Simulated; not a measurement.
MgTi2Tl2P2S10: field-gradient calculation (part 1 of 3)

MgTi2Tl2P2S10 (P1, 17 atoms in the cell), computed with DFT, PBE, plane-wave PAW, default files, scalar-relativistic, spin-polarised.

The structure derives from a Materials Project entry. It belongs to a series of runs on one base structure; here: antiparallel start moments. Figures and captions count atoms from 1; the log counts them from 0 in places.

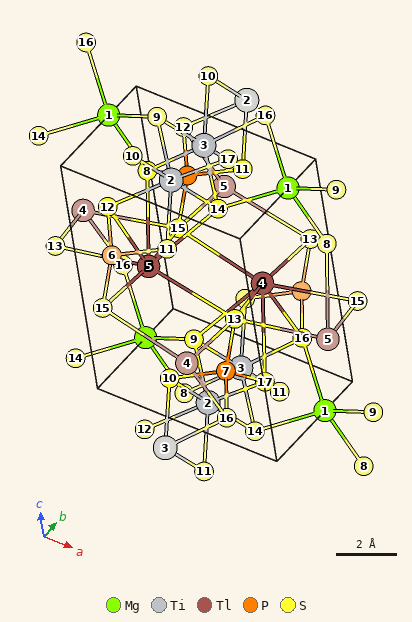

Fig. 1: The input geometry (ball-and-stick view of the cell of the calculation, seen at an oblique angle; neighbours outside the cell are drawn fainter; atoms are numbered from 1 in the order of the input). An atom can appear more than once, as a periodic image.

## Summary

| quantity | value |
| --- | --- |
| outcome | converged |
| space group (tolerance 0.01 Å) | P1 (1) |
| electrons treated | 130 |
| free energy | −40356.1598 eV |
| Fermi energy | 5.922 eV |
| net moment of the cell | −1.96 μB |
| integrated absolute moment | 2.20 μB |
| pressure | 0.17 GPa |
| field gradient V_zz (10²¹ V/m²) | Mg −2.19, Ti 2.79, Ti 2.66, Tl −5.43, Tl −5.39, P −2.84, P 2.91, S 15.21 (the first 8 of 17 sites) |
| largest force (length of the vector) | 0.129 eV/Å |
| hardware | 2 threads of Intel Xeon @ 2.50GHz (Skylake/Cascade Lake), 189 GiB of memory available, shared host |
| wall time | 14 min (CPU time 27 min) |
| peak memory | 2.6 GiB |

## Notes

The program warns: the field gradients leave out spin–orbit coupling; some starting moments were not kept. Spin–orbit coupling is left out, which matters for Tl.

## Input file
```yaml
crystal:
  lattice:
    - [6.621049524, 0.0, 0.0]
    - [-0.0115838046, 7.0667144762, 0.0]
    - [-2.3648312712, -3.452531056, 9.2411509484]
  atoms:
    - { symbol: Mg, position: [0.999326, 0.637274, 0.99974] }
    - { symbol: Ti, position: [0.500205, 0.276999, 0.001241], spin: 1.0 }
    - { symbol: Ti, position: [0.499509, 0.711061, 0.001176], spin: -1.0 }
    - { symbol: Tl, position: [0.713213, 0.710122, 0.451549] }
    - { symbol: Tl, position: [0.286855, 0.262476, 0.548952] }
    - { symbol: P, position: [0.284275, 0.873912, 0.737025] }
    - { symbol: P, position: [0.715212, 0.132003, 0.265947] }
    - { symbol: S, position: [0.170632, 0.647306, 0.802377] }
    - { symbol: S, position: [0.329096, 0.557972, 0.128795] }
    - { symbol: S, position: [0.404209, 0.070009, 0.152742] }
    - { symbol: S, position: [0.59549, 0.923008, 0.850102] }
    - { symbol: S, position: [0.164725, 0.14459, 0.818491] }
    - { symbol: S, position: [0.76675, 0.23165, 0.481091] }
    - { symbol: S, position: [0.669069, 0.432349, 0.872302] }
    - { symbol: S, position: [0.234024, 0.76792, 0.522022] }
    - { symbol: S, position: [0.828024, 0.841235, 0.196959] }
    - { symbol: S, position: [0.834385, 0.326409, 0.186851] }
magnetization:
  spin_polarized: true
kpoints:
  mp_grid: { grid: [5, 5, 4] }
scf:
  occupations: { method: fermi_dirac, width: 0.05 }
hamiltonian:
  xc: pbe
  pseudopotentials: { kind: paw }
output:
  forces: true
  stress: true
  populations: true
  efg:
    quadrupole_moments_barn: { Mg: 0.1994, Ti: 0.247, S: -0.0694 }
    contact_densities: true
  write_density: true
  write_potential: true
  elf: true
  volumetric_format: npy
```

Command:
```bash
dft run input.yaml --threads 2 --pin off --max-ram 5120MiB --backend cpu --events-out ev --progress --plain --runs-dir out
```

## What the program printed
```
Tl: output.efg is read without spin–orbit coupling, which moves field gradients at and beside such atoms by some per cent and up to a factor of two; PAW files take it under magnetization.noncollinear and magnetization.spin_orbit
Engine: dft, x86_64-unknown-linux-gnu
Pseudopotentials: kind: paw
Pseudopotential: Mg, paw, valence charge 10, recommended cutoff 420 eV (normal), Mg.paw
Pseudopotential: Ti, paw, valence charge 12, recommended cutoff 420 eV (normal), Ti.paw
Pseudopotential: Tl, paw, valence charge 13, recommended cutoff 420 eV (normal), Tl.paw
Pseudopotential: P, paw, valence charge 5, recommended cutoff 420 eV (normal), P.paw
Pseudopotential: S, paw, valence charge 6, recommended cutoff 420 eV (normal), S.paw
Functional definition: PBE
  parameter kappa = 0.804
  parameter beta = 0.06672455060314922
  exchange = pbe_x(kappa = kappa, mu = beta*pi^2/3)
  correlation = pbe_c(beta = beta)
Crystal: 17 atoms, lattice volume = 432.385 Å³
Basis set: ecut = 420 eV, 8413 PW (Γ), exchange–correlation on 90×96×144 points (8 copies of the dense FFT grid, shifted against one another)
Bands: 83, of which v1, the nominal top of the filled ones, is band 65 counted from 1 (64 counted from 0)
Symmetry: 1 space group operations
Space group: P1 (ITA 1), of the structure as read, at distance tolerance 7.6e-5 Å
Magnetic group: BNS 1.1 (UNI 1), of the structure as read, at distance tolerance 7.6e-5 Å
k-points: 51 of 100 (time reversal used)
Non-local potential: Mg, projectors of the file, l = 0: 3, l = 1: 2, l = 2: 1
Non-local potential: Ti, projectors of the file, l = 0: 3, l = 1: 2, l = 2: 3, l = 3: 1
Non-local potential: Tl, projectors of the file, l = 0: 2, l = 1: 2, l = 2: 2, l = 3: 1
Non-local potential: P, projectors of the file, l = 0: 2, l = 1: 2, l = 2: 2
Non-local potential: S, projectors of the file, l = 0: 2, l = 1: 2, l = 2: 2
PAW form: soft (Blöchl's): semilocal exchange-correlation on the pseudo side does not see the compensation charge
PAW one-centre angular grid: Mg, 110 points (default); XC on 64 Gauss nodes
PAW one-centre angular grid: Ti, 590 points (default); XC on 64 Gauss nodes
PAW one-centre angular grid: Tl, 590 points (default); XC on 64 Gauss nodes
PAW one-centre angular grid: P, 110 points (default); XC on 64 Gauss nodes
PAW one-centre angular grid: S, 110 points (default); XC on 64 Gauss nodes
Initial density: superposition of atomic densities (chi_scale 0.1, normalization cell, long waves kept (reshape's long-wave potential 0.05 eV rms))
Starting moments: Σ|m| = 2 μB on 2 of 17 sites
Starting magnetic order: compensated ferrimagnet; no operation exchanges its spin sublattices
Initial wavefunctions: pseudopotential atomic-orbital guess
Functional: x = pbe(κ = 0.804, μ = 0.2195149727645171), c = pbe(β = 0.06672455060314922)
SCF iter   1: F=—  HF=-40359.355941 eV  |F-HF|=—  |Δ(HF+E_count)|=         —  Δρ=2.38e-2 (↑2.38e-2 ↓2.33e-2)  dr2=1.30e1  dr2_m=7.54e-1  M=-0.905 μB ∫|m|=0.972 μB  β_m=0.30  ethr=3.10e-3  ⟨swp⟩=7.9  Hψ=39644  notcnv=0  defer=49
Mixer restart at iter 1: flushing history
preconditioner: auto → Kerker (q_TF=auto, 2.233 Å⁻¹)  [metal: Δε(μ)=0.005 eV  Ē_g=9.480 eV  σ=0.050 eV  W_gap=0.02  n_scr=86 (ndim 8)  ℏωp=18.4 eV  f_vac=0.029  D(μ)=7.75/eV (n_scr^D=34)]
spin=Collinear: Kerker preconditioning applied to the charge; magnetization (m = ρ↑ − ρ↓) channel mixes plain (no charge-response kernel on spin).
SCF iter   2: F=—  HF=-40357.915166 eV  |F-HF|=—  |Δ(HF+E_count)|=    1.44e0  Δρ=1.78e-2 (↑1.72e-2 ↓1.78e-2)  dr2=8.22e0  dr2_m=4.32e-1  M=-1.100 μB ∫|m|=1.170 μB  β_m=0.65  ethr=3.10e-3  ⟨swp⟩=2.0  Hψ=10600  notcnv=0  defer=297
SCF iter   3: F=—  HF=-40356.154557 eV  |F-HF|=—  |Δ(HF+E_count)|=    1.76e0  Δρ=5.40e-3 (↑5.40e-3 ↓5.22e-3)  dr2=6.73e-1  dr2_m=6.33e-2  M=-1.917 μB ∫|m|=2.067 μB  β_m=0.76  ethr=3.10e-3  ⟨swp⟩=3.3  Hψ=15379  notcnv=0  defer=718
SCF iter   4: F=—  HF=-40356.127121 eV  |F-HF|=—  |Δ(HF+E_count)|=   2.74e-2  Δρ=1.60e-3 (↑1.51e-3 ↓1.60e-3)  dr2=1.26e-1  dr2_m=7.45e-4  M=-1.971 μB ∫|m|=2.199 μB  β_m=0.84  ethr=5.18e-4  ⟨swp⟩=3.3  Hψ=17409  notcnv=0  defer=699
SCF iter   5: F=—  HF=-40356.153800 eV  |F-HF|=—  |Δ(HF+E_count)|=   2.67e-2  Δρ=9.03e-4 (↑7.58e-4 ↓9.03e-4)  dr2=3.98e-2  dr2_m=1.76e-4  M=-1.963 μB ∫|m|=2.201 μB  β_m=0.92  ethr=9.70e-5  ⟨swp⟩=2.5  Hψ=12502  notcnv=0  defer=699
SCF iter   6: F=—  HF=-40356.156845 eV  |F-HF|=—  |Δ(HF+E_count)|=   3.04e-3  Δρ=1.07e-3 (↑3.87e-4 ↓1.07e-3)  dr2=1.69e-2  dr2_m=6.85e-4  M=-1.966 μB ∫|m|=2.209 μB  β_m=0.85  ethr=3.06e-5  ⟨swp⟩=2.0  Hψ=16083  notcnv=0  defer=699
SCF iter   7: F=—  HF=-40356.158748 eV  |F-HF|=—  |Δ(HF+E_count)|=   1.90e-3  Δρ=3.18e-4 (↑3.18e-4 ↓2.21e-4)  dr2=3.74e-3  dr2_m=4.33e-5  M=-1.965 μB ∫|m|=2.210 μB  β_m=0.93  ethr=1.30e-5  ⟨swp⟩=2.0  Hψ=16029  notcnv=0  defer=699
SCF iter   8: F=—  HF=-40356.159550 eV  |F-HF|=—  |Δ(HF+E_count)|=   8.02e-4  Δρ=2.46e-4 (↑1.34e-4 ↓2.46e-4)  dr2=5.85e-4  dr2_m=1.00e-4  M=-1.964 μB ∫|m|=2.205 μB  β_m=0.96  ethr=2.88e-6  ⟨swp⟩=2.1  Hψ=15384  notcnv=0  defer=699
SCF iter   9: F=—  HF=-40356.159760 eV  |F-HF|=—  |Δ(HF+E_count)|=   2.11e-4  Δρ=1.56e-4 (↑4.84e-5 ↓1.56e-4)  dr2=2.37e-4  dr2_m=2.33e-5  M=-1.962 μB ∫|m|=2.200 μB  β_m=0.88  ethr=4.50e-7  ⟨swp⟩=2.4  Hψ=15862  notcnv=0  defer=665
SCF iter  10: F=—  HF=-40356.159769 eV  |F-HF|=—  |Δ(HF+E_count)|=   8.39e-6  Δρ=4.88e-5 (↑3.05e-5 ↓4.88e-5)  dr2=7.26e-5  dr2_m=7.61e-7  M=-1.961 μB ∫|m|=2.199 μB  β_m=0.94  ethr=1.82e-7  ⟨swp⟩=2.2  Hψ=15207  notcnv=0  defer=665
SCF iter  11: F=—  HF=-40356.159766 eV  |F-HF|=—  |Δ(HF+E_count)|=   2.43e-6  Δρ=5.90e-5 (↑1.28e-5 ↓5.90e-5)  dr2=3.74e-5  dr2_m=3.00e-6  M=-1.962 μB ∫|m|=2.200 μB  β_m=0.97  ethr=5.59e-8  ⟨swp⟩=2.1  Hψ=15106  notcnv=0  defer=665
SCF iter  12: F=—  HF=-40356.159769 eV  |F-HF|=—  |Δ(HF+E_count)|=   2.23e-6  Δρ=2.21e-5 (↑7.54e-6 ↓2.21e-5)  dr2=8.51e-6  dr2_m=3.48e-7  M=-1.961 μB ∫|m|=2.200 μB  β_m=0.99  ethr=2.88e-8  ⟨swp⟩=2.0  Hψ=14331  notcnv=0  defer=665
SCF iter  13: F=—  HF=-40356.159768 eV  |F-HF|=—  |Δ(HF+E_count)|=   5.13e-7  Δρ=2.50e-5 (↑3.96e-6 ↓2.50e-5)  dr2=5.55e-6  dr2_m=6.42e-7  M=-1.961 μB ∫|m|=2.200 μB  β_m=0.99  ethr=6.54e-9  ⟨swp⟩=2.1  Hψ=15202  notcnv=0  defer=665
SCF iter  14: F=—  HF=-40356.159769 eV  |F-HF|=—  |Δ(HF+E_count)|=   4.37e-7  Δρ=1.54e-5 (↑2.40e-6 ↓1.54e-5)  dr2=2.46e-6  dr2_m=2.16e-7  M=-1.961 μB ∫|m|=2.200 μB  β_m=1.00  ethr=4.27e-9  ⟨swp⟩=1.9  Hψ=8686  notcnv=0  defer=665
SCF iter  15: F=—  HF=-40356.159769 eV  |F-HF|=—  |Δ(HF+E_count)|=   9.38e-8  Δρ=3.42e-6 (↑1.34e-6 ↓3.42e-6)  dr2=2.32e-7  dr2_m=8.39e-9  M=-1.961 μB ∫|m|=2.200 μB  β_m=1.00  ethr=1.89e-9  ⟨swp⟩=2.0  Hψ=14658  notcnv=0  defer=665
SCF iter  16: F=—  HF=-40356.159769 eV  |F-HF|=—  |Δ(HF+E_count)|=   1.85e-8  Δρ=1.19e-6 (↑6.66e-7 ↓1.19e-6)  dr2=4.29e-8  dr2_m=8.20e-10  M=-1.961 μB ∫|m|=2.200 μB  β_m=1.00  ethr=1.78e-10  ⟨swp⟩=2.0  Hψ=15102  notcnv=0  defer=665
SCF iter  17: F=-40356.159769 eV  HF=-40356.159769 eV  |F-HF|=8.03e-9  |Δ(HF+E_count)|=   1.59e-9  Δρ=5.55e-7 (↑2.90e-7 ↓5.55e-7)  dr2=1.17e-8  dr2_m=1.52e-10  M=-1.961 μB ∫|m|=2.200 μB  ethr=3.30e-11  ⟨swp⟩=15.6  Hψ=66165  notcnv=0
SCF 1 converged in 17 iterations: F = -40356.159769 eV  dr2 = 1.17e-8
  greatest PAW one-centre occupation: 1.000 electrons in one spin orbital (limit 2), on the Mg atom at site 0 (counted from 0), in its partial waves of l = 0
```

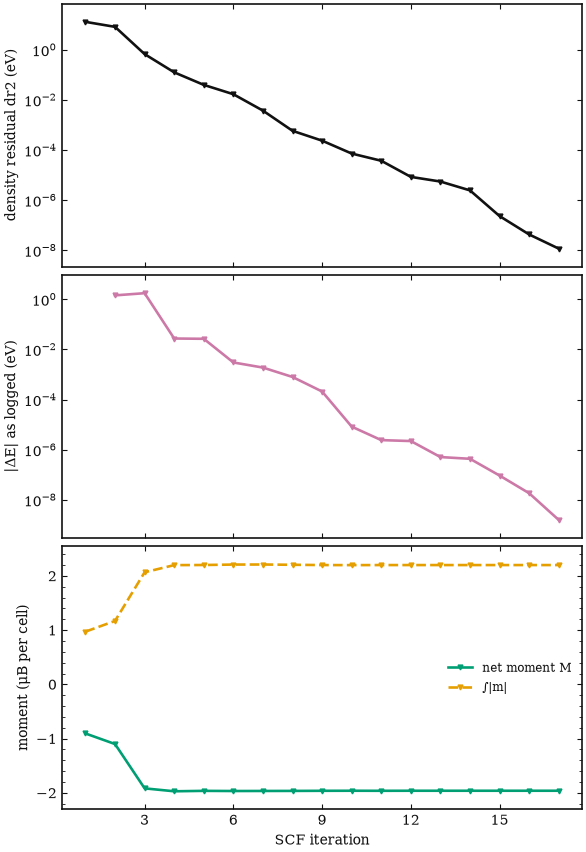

Fig. 2: Convergence of the self-consistent field: density residual dr2, size of the energy change and magnetic moment against the SCF iteration. The residual falls at every step. The net moment goes from −0.9 to −2.0 μB per cell.

```
WARN: the starting moments were not kept: 1 of 2 ended reversed and 1 kept their direction, counting a site from 0.1 of the cell's largest site moment. The largest reversed, site 1 (counted from 0, in the order of the report's site_moments_mub), started with +1.0 μB and closes at -6.1e-1 μB in its sphere. The starting moments cancel, and the net magnetisation is 2.0e0 μB in size, over 0.1 of its absolute magnetisation of 2.1e0 μB. The SCF closed on another magnetic arrangement than the starting moments describe; that does not show which of the two is lower. To try another start: change the starting moments (crystal.atoms[].spin, magnetization.per_species, magnetization.initial_magnetization, or on a non-collinear deck that types none of these the spinor_matrix: blocks that start its atoms; where the total moment is fixed, keep their sum and leave initial_magnetization as it is; typed ones take the place of any that the run laid by itself, positive ones on a crystal's lanthanoids without a Hubbard term where scf.initial_density.shell_occupations: [] is typed); see also scf.mixing.spin_hold.
SCF converged after 17 iterations
Magnetization: -1.9615 μB (64.0193 up, 65.9807 down)
Absolute magnetization: 2.1999 μB (∫|ρ↑−ρ↓|, with the PAW one-centre terms)
Spin contamination: 0.0195 ħ² per cell (⟨S²⟩ above its minimum at these occupations)
Per-site moments (μB) at R_I (Å): [(-0.00573218890802626, 1.0060804988321186), (-0.6146384557199045, 0.9951692560646423), (-0.6953974769945351, 0.9890407062511307), (-0.00605980034313449, 1.3459549468518763), (-0.006513801644304791, 1.3539089815406675), (-0.01657338713528172, 0.8228348937061949), (-0.017566899767910957, 0.8232246006568096), (0.00026872195720878205, 0.877033828320643), (-0.001013947070974058, 0.9890407062511307), (0.005429623086184936, 0.855715453016553), (0.005365935253853429, 0.8560963632848051), (0.0028391973897295506, 0.8457278198437779), (-0.003532253279645808, 0.8232246006568096), (-0.0022539721385497033, 0.9925447572625276), (-0.003025328520366386, 0.8228348937061949), (0.0009348064171794479, 0.8790056318345754), (0.001865248100760973, 0.8448605671242221)]
Free energy (F): -40356.159769 eV
Harris-Foulkes:  -40356.159769 eV  (|F-HF|=8.03e-9)
Internal energy: -40356.131593 eV  (E = F + TS)
E sigma→0 (E₀):  -40356.145681 eV
Entropy (-TS):   -0.028176 eV (-1.657 meV/atom)
Fermi energy:    5.921685 eV
--- Per-component energies (eV) ---
  E_band       = -1084.882999
  E_kinetic    = 2497.356378
  E_local      = -9652.337817  (includes V_loc(G=0)·N_el)
  E_nonlocal   = 1097.009082
  E_hartree    = 3754.246176
  E_xc         = -1782.191194
  E_vxc        = -1563.604144  (∫ρ·V_xc dr)
  E_paw        = -29852.525501  (= ΣΔE_a)
  E_vpaw       = -971.794129  (= ΣTr[D̂ρ^β])
  E_aug_tail   = 0.000341  (compensation charges beyond the density's cutoff)
  E_ewald      = -6417.689058
  E_smearing   = -0.028176  (= −TS)
  E_closure    = 0.000000  (closes the sum)
  Σ components = -40356.159769   (vs F -40356.159769, Δ=0.00e0)
```
